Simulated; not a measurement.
# YSi₂: energy over the lattice constants a and c, part 2 of 2

A grid of calculations on YSi2 (P6/mmm, No. 191; 3 atoms in the cell), to see where the energy is lowest and how it rises around there.

DFT PBEsol, scalar-relativistic, plane waves, PAW. Earlier steps stand in the parts before.

**5. The zero of the map**

input.yaml reads:

```yaml
crystal:
  lattice:
    - [4.0624960435, 0.0, 0.0]
    - [-2.0312480217, 3.5182247765, 0.0]
    - [0.0, 0.0, 3.9023792059]
  atoms:
    - { symbol: "Y", position: [0.0, 0.0, 0.0] }
    - { symbol: Si, position: [0.3333333333, 0.6666666667, 0.5] }
    - { symbol: Si, position: [0.6666666667, 0.3333333333, 0.5] }
basis:
  ecutwfc: 420
kpoints:
  mp_grid: { grid: [12, 12, 10] }
hamiltonian:
  xc: pbesol
scf:
  occupations: { method: methfessel_paxton, width: 0.35 }
output:
  forces: true
  stress: true
  eigenvalues: true
```

On the command line:

```bash
$ dft run input.yaml --threads 1 --pin off --max-ram 2048MiB --backend cpu --events-out ev --progress --plain --runs-dir out
```

Log (excerpt; [...] marks lines left out):

```text
[...]
SCF converged after 7 iterations
Stability not checked: this state was not tested for a lower state beside it, because cold or Methfessel-Paxton smearing, or corrected tetrahedra, fill the levels in a way that the test cannot read (fill_not_monotonic; see scf.lower_state_search)
Free energy (F): -5039.919360 eV
[...]
E sigma→0 (E₀):  -5039.918112 eV
Entropy (-TS):   -0.004993 eV (-1.664 meV/atom)
[...]
  atom   3  Si    -0.00000000    -0.00000000     0.00000000
[...]
--- Stress (GPa, compression-positive) ---
        0.092908       0.000000       0.000000
        0.000000       0.092908       0.000000
        0.000000       0.000000      -0.247428
  P = ⅓ Tr σ = -0.0205 GPa (-0.205 kbar)
--- Band table (eV; the first three rows and the last of 114) ---
  k-point 0: bands = ["-31.2427", "-11.2832", "-11.2783", "-11.2783", "-0.9968", "7.6850", "7.6850", "9.1441", "9.7359", "9.9592", "12.2267", "12.2267", "13.7965", "13.7965"]
[...]
```

Run time: 3.8 s. Hardware: 1 thread of Arm Neoverse V2, shared host; peak memory 0.36 GiB.

**6. The grid**

The energy is mapped over the lattice constants a and c of the conventional cell.

First coordinate, lattice constant a (and b): 9 values from 3.859 to 4.266 Å. Second coordinate, lattice constant c: 9 values from 3.707 to 4.098 Å.

Nothing else is relaxed (symmetry fixes all fractional coordinates). Energies count from the relaxed crystal. Points are written as (first, second).

Below, 8 of the grid's runs; all are launched alike.

**7. Point (3.961 Å, 3.902 Å)**

input.yaml: that of step 5 with these lines changed.

```diff
@@ -2,4 +2,4 @@
   lattice:
-    - [4.0624960435, 0.0, 0.0]
-    - [-2.0312480217, 3.5182247765, 0.0]
+    - [3.9609, 0.0, 0.0]
+    - [-1.98045, 3.4302400219, 0.0]
     - [0.0, 0.0, 3.9023792059]
```

On the command line:

```bash
$ dft run input.yaml --threads 1 --pin off --max-ram 2048MiB --backend cpu --events-out ev --progress --plain --runs-dir out
```

Log (excerpt; [...] marks lines left out):

```text
Warning: RAYON_NUM_THREADS=1 ignored (pool sized by the plan → 1); use --threads N
[...]
Pseudopotentials: kind: paw
Pseudopotential: Y, paw, valence charge 11, recommended cutoff 420 eV (normal), Y.paw
Pseudopotential: Si, paw, valence charge 4, recommended cutoff 420 eV (normal), Si.paw
Functional definition: PBEsol
[...]
Crystal: 3 atoms, lattice volume = 53.021 Å³
[...]
  atom   3  Si    -0.00000000    -0.00000000     0.00000000
[...]
--- Stress (GPa, compression-positive) ---
        7.153965       0.000000       0.000000
       -0.000000       7.153965       0.000000
        0.000000       0.000000       2.799466
  P = ⅓ Tr σ = 5.7025 GPa (57.025 kbar)
--- Band table (eV; the first three rows and the last of 114) ---
  k-point 0: bands = ["-30.3982", "-10.4870", "-10.4368", "-10.4368", "-0.6812", "8.3039", "8.3039", "9.5672", "10.1910", "11.1091", "12.9766", "12.9766", "14.5362", "14.5362"]
[...]
```

Wall time 3.6 s (1 thread of Arm Neoverse V2, shared host); peak memory 0.35 GiB.

On the map this point reads 20 meV/atom.

**8. Grid point (4.164 Å, 3.805 Å)**

input.yaml: that of step 7 with these lines changed.

```diff
@@ -2,5 +2,5 @@
   lattice:
-    - [3.9609, 0.0, 0.0]
-    - [-1.98045, 3.4302400219, 0.0]
-    - [0.0, 0.0, 3.9023792059]
+    - [4.1641, 0.0, 0.0]
+    - [-2.08205, 3.6062163839, 0.0]
+    - [0.0, 0.0, 3.8048]
   atoms:
```

On the command line:

```bash
$ dft run input.yaml --threads 1 --pin off --max-ram 2048MiB --backend cpu --events-out ev --progress --plain --runs-dir out
```

Log (excerpt; [...] marks lines left out):

```text
Warning: RAYON_NUM_THREADS=1 ignored (pool sized by the plan → 1); use --threads N
[...]
Pseudopotentials: kind: paw
Pseudopotential: Y, paw, valence charge 11, recommended cutoff 420 eV (normal), Y.paw
Pseudopotential: Si, paw, valence charge 4, recommended cutoff 420 eV (normal), Si.paw
Functional definition: PBEsol
[...]
Crystal: 3 atoms, lattice volume = 57.135 Å³
[...]
  atom   3  Si    -0.00000000    -0.00000000    -0.00000000
[...]
--- Stress (GPa, compression-positive) ---
       -4.104559      -0.000000      -0.000000
       -0.000000      -4.104559      -0.000000
       -0.000000      -0.000000       0.564468
  P = ⅓ Tr σ = -2.5482 GPa (-25.482 kbar)
--- Band table (eV; the first three rows and the last of 114) ---
  k-point 0: bands = ["-31.6183", "-11.6675", "-11.6675", "-11.6132", "-1.0478", "7.3004", "7.3004", "9.0862", "9.3145", "9.6132", "11.8021", "11.8021", "13.5302", "13.5302"]
[...]
```

It took 4 s on 1 thread of Arm Neoverse V2, shared host; peak memory 0.36 GiB.

Energy on the map's scale: 13 meV/atom.

**9. Grid point (4.164 Å, 3.902 Å)**

input.yaml: that of step 8 with these lines changed.

```diff
@@ -4,3 +4,3 @@
     - [-2.08205, 3.6062163839, 0.0]
-    - [0.0, 0.0, 3.8048]
+    - [0.0, 0.0, 3.9023792059]
   atoms:
```

On the command line:

```bash
$ dft run input.yaml --threads 1 --pin off --max-ram 2048MiB --backend cpu --events-out ev --progress --plain --runs-dir out
```

Log (excerpt; [...] marks lines left out):

```text
Warning: RAYON_NUM_THREADS=1 ignored (pool sized by the plan → 1); use --threads N
[...]
Pseudopotentials: kind: paw
Pseudopotential: Y, paw, valence charge 11, recommended cutoff 420 eV (normal), Y.paw
Pseudopotential: Si, paw, valence charge 4, recommended cutoff 420 eV (normal), Si.paw
Functional definition: PBEsol
[...]
Crystal: 3 atoms, lattice volume = 58.601 Å³
[...]
  atom   3  Si    -0.00000000    -0.00000000    -0.00000000
[...]
--- Stress (GPa, compression-positive) ---
       -5.149977       0.000000      -0.000000
       -0.000000      -5.149977      -0.000000
       -0.000000      -0.000000      -2.576727
  P = ⅓ Tr σ = -4.2922 GPa (-42.922 kbar)
--- Band table (eV; the first three rows and the last of 114) ---
  k-point 0: bands = ["-32.0492", "-12.0775", "-12.0775", "-12.0486", "-1.2840", "7.1207", "7.1207", "8.7625", "8.8895", "9.3054", "11.5195", "11.5195", "13.1025", "13.1025"]
[...]
```

Run time: 4.1 s. Hardware: 1 thread of Arm Neoverse V2, shared host; peak memory 0.36 GiB.

Energy on the map's scale: 16 meV/atom.

**10. The run at (3.859 Å, 3.805 Å)**

input.yaml: that of step 9 with these lines changed.

```diff
@@ -2,5 +2,5 @@
   lattice:
-    - [4.1641, 0.0, 0.0]
-    - [-2.08205, 3.6062163839, 0.0]
-    - [0.0, 0.0, 3.9023792059]
+    - [3.8594, 0.0, 0.0]
+    - [-1.9297, 3.3423384434, 0.0]
+    - [0.0, 0.0, 3.8048]
   atoms:
```

On the command line:

```bash
$ dft run input.yaml --threads 1 --pin off --max-ram 2048MiB --backend cpu --events-out ev --progress --plain --runs-dir out
```

Log (excerpt; [...] marks lines left out):

```text
[...]
SCF converged after 7 iterations
Stability not checked: this state was not tested for a lower state beside it, because cold or Methfessel-Paxton smearing, or corrected tetrahedra, fill the levels in a way that the test cannot read (fill_not_monotonic; see scf.lower_state_search)
Free energy (F): -5039.594282 eV
[...]
E sigma→0 (E₀):  -5039.592416 eV
Entropy (-TS):   -0.007466 eV (-2.489 meV/atom)
[...]
  atom   3  Si    -0.00000000    -0.00000000     0.00000000
[...]
--- Stress (GPa, compression-positive) ---
       19.137958      -0.000000       0.000000
       -0.000000      19.137958       0.000000
        0.000000       0.000000      11.479400
  P = ⅓ Tr σ = 16.5851 GPa (165.851 kbar)
--- Band table (eV; the first three rows and the last of 114) ---
  k-point 0: bands = ["-29.0449", "-9.1913", "-9.1061", "-9.1061", "-0.0497", "9.1872", "9.1872", "10.6279", "11.0150", "12.5569", "14.1050", "14.1050", "15.7595", "15.7595"]
[...]
```

It took 3.5 s on 1 thread of Arm Neoverse V2, shared host; peak memory 0.35 GiB.

That is 108 meV/atom from the zero.

**11. Grid point (4.062 Å, 3.951 Å)**

input.yaml: that of step 10 with these lines changed.

```diff
@@ -2,5 +2,5 @@
   lattice:
-    - [3.8594, 0.0, 0.0]
-    - [-1.9297, 3.3423384434, 0.0]
-    - [0.0, 0.0, 3.8048]
+    - [4.0624960435, 0.0, 0.0]
+    - [-2.0312480217, 3.5182247765, 0.0]
+    - [0.0, 0.0, 3.9512]
   atoms:
```

On the command line:

```bash
$ dft run input.yaml --threads 1 --pin off --max-ram 2048MiB --backend cpu --events-out ev --progress --plain --runs-dir out
```

Log (excerpt; [...] marks lines left out):

```text
[...]
SCF converged after 7 iterations
Stability not checked: this state was not tested for a lower state beside it, because cold or Methfessel-Paxton smearing, or corrected tetrahedra, fill the levels in a way that the test cannot read (fill_not_monotonic; see scf.lower_state_search)
Free energy (F): -5039.914631 eV
[...]
E sigma→0 (E₀):  -5039.913354 eV
Entropy (-TS):   -0.005106 eV (-1.702 meV/atom)
[...]
  atom   3  Si    -0.00000000    -0.00000000     0.00000000
[...]
--- Stress (GPa, compression-positive) ---
       -0.549949      -0.000000       0.000000
        0.000000      -0.549949       0.000000
        0.000000       0.000000      -1.908293
  P = ⅓ Tr σ = -1.0027 GPa (-10.027 kbar)
--- Band table (eV; the first three rows and the last of 114) ---
  k-point 0: bands = ["-31.4592", "-11.4996", "-11.4842", "-11.4842", "-1.1174", "7.5942", "7.5942", "8.8780", "9.5780", "9.8602", "12.0855", "12.0855", "13.5927", "13.5927"]
[...]
```

It took 3.8 s on 1 thread of Arm Neoverse V2, shared host; peak memory 0.36 GiB.

That is 1.6 meV/atom from the zero.

**12. The run at (4.012 Å, 3.902 Å)**

input.yaml: that of step 11 with these lines changed.

```diff
@@ -2,5 +2,5 @@
   lattice:
-    - [4.0624960435, 0.0, 0.0]
-    - [-2.0312480217, 3.5182247765, 0.0]
-    - [0.0, 0.0, 3.9512]
+    - [4.0117, 0.0, 0.0]
+    - [-2.00585, 3.4742341124, 0.0]
+    - [0.0, 0.0, 3.9023792059]
   atoms:
```

On the command line:

```bash
$ dft run input.yaml --threads 1 --pin off --max-ram 2048MiB --backend cpu --events-out ev --progress --plain --runs-dir out
```

Log (excerpt; [...] marks lines left out):

```text
[...]
SCF converged after 7 iterations
Stability not checked: this state was not tested for a lower state beside it, because cold or Methfessel-Paxton smearing, or corrected tetrahedra, fill the levels in a way that the test cannot read (fill_not_monotonic; see scf.lower_state_search)
Free energy (F): -5039.904792 eV
[...]
E sigma→0 (E₀):  -5039.903364 eV
Entropy (-TS):   -0.005712 eV (-1.904 meV/atom)
[...]
  atom   3  Si    -0.00000000    -0.00000000     0.00000000
[...]
--- Stress (GPa, compression-positive) ---
        3.363550       0.000000       0.000000
       -0.000000       3.363550       0.000000
        0.000000       0.000000       1.168186
  P = ⅓ Tr σ = 2.6318 GPa (26.318 kbar)
--- Band table (eV; the first three rows and the last of 114) ---
  k-point 0: bands = ["-30.8252", "-10.8889", "-10.8629", "-10.8629", "-0.8428", "7.9871", "7.9871", "9.3500", "9.9600", "10.5237", "12.5960", "12.5960", "14.1603", "14.1603"]
[...]
```

It took 3.8 s on 1 thread of Arm Neoverse V2, shared host; peak memory 0.35 GiB.

Energy on the map's scale: 4.9 meV/atom.

**13. Grid point (4.012 Å, 3.951 Å)**

input.yaml: that of step 12 with these lines changed.

```diff
@@ -4,3 +4,3 @@
     - [-2.00585, 3.4742341124, 0.0]
-    - [0.0, 0.0, 3.9023792059]
+    - [0.0, 0.0, 3.9512]
   atoms:
```

On the command line:

```bash
$ dft run input.yaml --threads 1 --pin off --max-ram 2048MiB --backend cpu --events-out ev --progress --plain --runs-dir out
```

Log (excerpt; [...] marks lines left out):

```text
[...]
SCF converged after 7 iterations
Stability not checked: this state was not tested for a lower state beside it, because cold or Methfessel-Paxton smearing, or corrected tetrahedra, fill the levels in a way that the test cannot read (fill_not_monotonic; see scf.lower_state_search)
Free energy (F): -5039.905955 eV
[...]
E sigma→0 (E₀):  -5039.904419 eV
Entropy (-TS):   -0.006144 eV (-2.048 meV/atom)
[...]
  atom   3  Si     0.00000000    -0.00000000    -0.00000000
[...]
--- Stress (GPa, compression-positive) ---
        2.614689      -0.000000      -0.000000
       -0.000000       2.614689      -0.000000
       -0.000000      -0.000000      -0.602794
  P = ⅓ Tr σ = 1.5422 GPa (15.422 kbar)
--- Band table (eV; the first three rows and the last of 114) ---
  k-point 0: bands = ["-31.0451", "-11.1081", "-11.0718", "-11.0718", "-0.9671", "7.8945", "7.8945", "9.0810", "9.7996", "10.4235", "12.4509", "12.4509", "13.9561", "13.9561"]
[...]
```

It took 3.7 s on 1 thread of Arm Neoverse V2, shared host; peak memory 0.36 GiB.

On the map this point reads 4.5 meV/atom.

**14. Point (4.215 Å, 3.951 Å)**

input.yaml: that of step 13 with these lines changed.

```diff
@@ -2,4 +2,4 @@
   lattice:
-    - [4.0117, 0.0, 0.0]
-    - [-2.00585, 3.4742341124, 0.0]
+    - [4.2148, 0.0, 0.0]
+    - [-2.1074, 3.6501238719, 0.0]
     - [0.0, 0.0, 3.9512]
```

On the command line:

```bash
$ dft run input.yaml --threads 1 --pin off --max-ram 2048MiB --backend cpu --events-out ev --progress --plain --runs-dir out
```

Log (excerpt; [...] marks lines left out):

```text
[...]
SCF converged after 6 iterations
Stability not checked: this state was not tested for a lower state beside it, because cold or Methfessel-Paxton smearing, or corrected tetrahedra, fill the levels in a way that the test cannot read (fill_not_monotonic; see scf.lower_state_search)
Free energy (F): -5039.796811 eV
[...]
E sigma→0 (E₀):  -5039.795714 eV
Entropy (-TS):   -0.004385 eV (-1.462 meV/atom)
[...]
  atom   3  Si     0.00000000    -0.00000000     0.00000000
[...]
--- Stress (GPa, compression-positive) ---
       -7.641437       0.000000       0.000000
        0.000000      -7.641437       0.000000
        0.000000       0.000000      -4.866853
  P = ⅓ Tr σ = -6.7166 GPa (-67.166 kbar)
--- Band table (eV; the first three rows and the last of 114) ---
  k-point 0: bands = ["-32.6443", "-12.6585", "-12.6585", "-12.6266", "-1.5286", "6.7722", "6.7722", "8.2888", "8.3275", "8.9487", "11.0519", "11.0519", "12.5701", "12.5701"]
[...]
```

Run time: 4.1 s. Hardware: 1 thread of Arm Neoverse V2, shared host; peak memory 0.37 GiB.

That is 41 meV/atom from the zero.

**15. All points together**

81 points were computed. Energies in meV/atom, from the relaxed crystal:

| lattice constant c (Å) ↓, lattice constant a (and b) (Å) → | 3.859 | 3.910 | 3.961 | 4.012 | 4.062 | 4.113 | 4.164 | 4.215 | 4.266 |
| --- | --- | --- | --- | --- | --- | --- | --- | --- | --- |
| 4.098 | 71 | 41 | 24 | 17 | 20 | 30 | 48 | 72 | 102 |
| 4.049 | 70 | 39 | 19 | 11 | 12 | 21 | 37 | 60 | 89 |
| 4.000 | 72 | 38 | 17 | 7 | 5 | 13 | 28 | 49 | 77 |
| 3.951 | 77 | 41 | 17 | 4 | 2 | 7 | 21 | 41 | 67 |
| 3.902 | 85 | 46 | 20 | 5 | 0 | 4 | 16 | 34 | 59 |
| 3.854 | 95 | 53 | 25 | 8 | 1 | 3 | 13 | 30 | 53 |
| 3.805 | 108 | 64 | 33 | 14 | 4 | 4 | 13 | 28 | 50 |
| 3.756 | 125 | 78 | 44 | 22 | 11 | 8 | 15 | 28 | 49 |
| 3.707 | 145 | 95 | 58 | 34 | 20 | 15 | 20 | 31 | 50 |

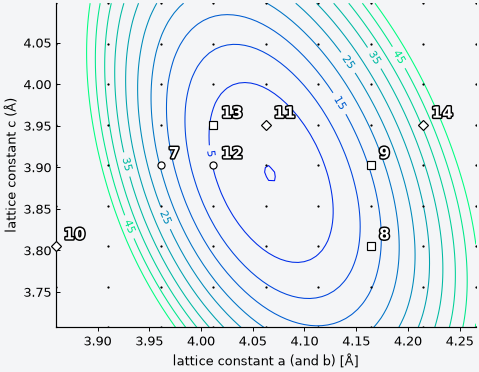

The map; numbers mark the steps of this session that print a point's run. Drawn: contour lines labelled in meV/atom, dots at the grid points.

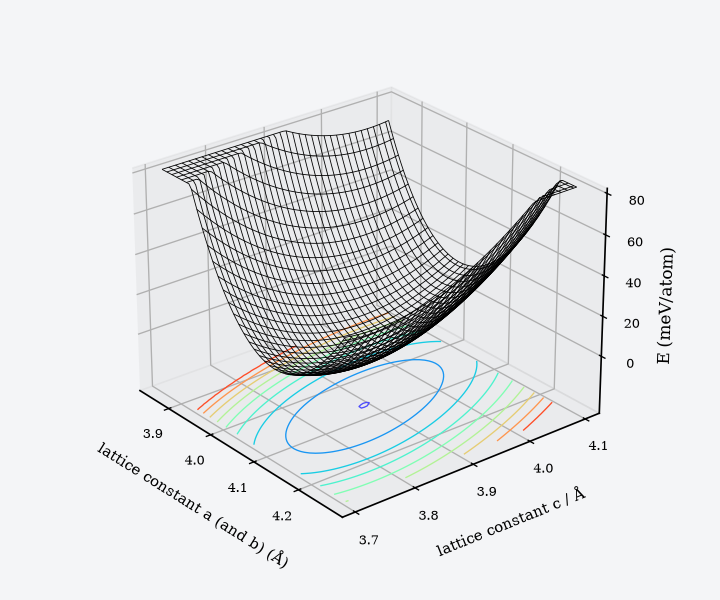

The same map in relief. The picture shows a relief with its contours projected below, the highest walls cut off.

The pressure (GPa) at each point:

```csv
"lattice constant c (Å) ↓, lattice constant a (and b) (Å) →",3.859,3.910,3.961,4.012,4.062,4.113,4.164,4.215,4.266
4.098,8.0,4.3,1.2,−1.4,−3.6,−5.5,−7.1,−8.6,−9.8
4.049,9.2,5.4,2.3,−0.4,−2.8,−4.8,−6.5,−8.0,−9.3
4.000,10.5,6.6,3.3,0.5,−1.9,−4.0,−5.8,−7.4,−8.8
3.951,11.9,7.9,4.5,1.5,−1.0,−3.2,−5.1,−6.7,−8.2
3.902,13.4,9.2,5.7,2.6,0.0,−2.3,−4.3,−6.0,−7.5
3.854,14.9,10.7,7.0,3.8,1.0,−1.4,−3.4,−5.2,−6.8
3.805,16.6,12.2,8.4,5.0,2.1,−0.4,−2.5,−4.4,−6.1
3.756,18.4,13.8,9.8,6.3,3.3,0.7,−1.6,−3.6,−5.3
3.707,20.2,15.5,11.4,7.7,4.6,1.8,−0.6,−2.7,−4.5
```

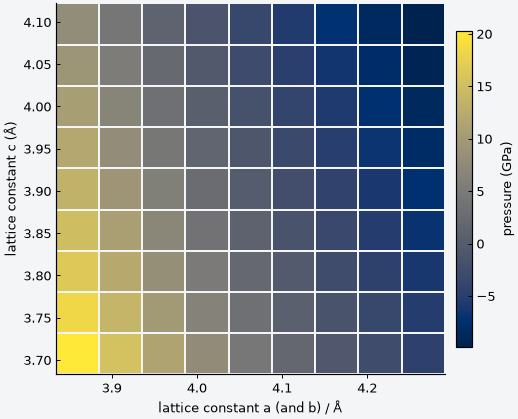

The pressure over the grid. In the figure: one coloured cell a grid point.

**16. Results**

This closing draws on all 2 parts. Changes of volume or cell count from the first structure of part 1.

| quantity | value |
| --- | --- |
| relaxed cell | a = 4.062 Å, b = 4.062 Å, c = 3.902 Å, α = 90.00°, β = 90.00°, γ = 120.00° |
| space group (0.01 Å) | P6/mmm (No. 191) |
| volume | 18.59 Å³/atom |
| formation energy (elements from runs with the same settings, not shown) | -0.62 eV/atom |
| lowest point | (4.062 Å, 3.902 Å), 0 meV/atom |
| highest computed point | (3.859 Å, 3.707 Å), 145 meV/atom above the lowest |
| pressure (GPa) | −9.8 at (4.266 Å, 4.098 Å) to 20.2 at (3.859 Å, 3.707 Å); 0.0 at the lowest point |
| time for all points | 5.4 min on 1 thread, shared host |

The cell grew by 6.1 % in volume on relaxing. The shape changed too: the edges of the input's cell moved by +6.1, +6.1, -5.7 %. The lowest computed point is at (4.062 Å, 3.902 Å), which is the relaxed crystal itself. The grid shows no other well, apart from its symmetry copies. The highest computed point, (3.859 Å, 3.707 Å), lies 145 meV/atom above the lowest. Round the minimum the valley is somewhat tilted: raising lattice constant a (and b) shifts the best value of lattice constant c downwards (coupling k₁₂/√(k₁₁k₂₂) about 0.4).
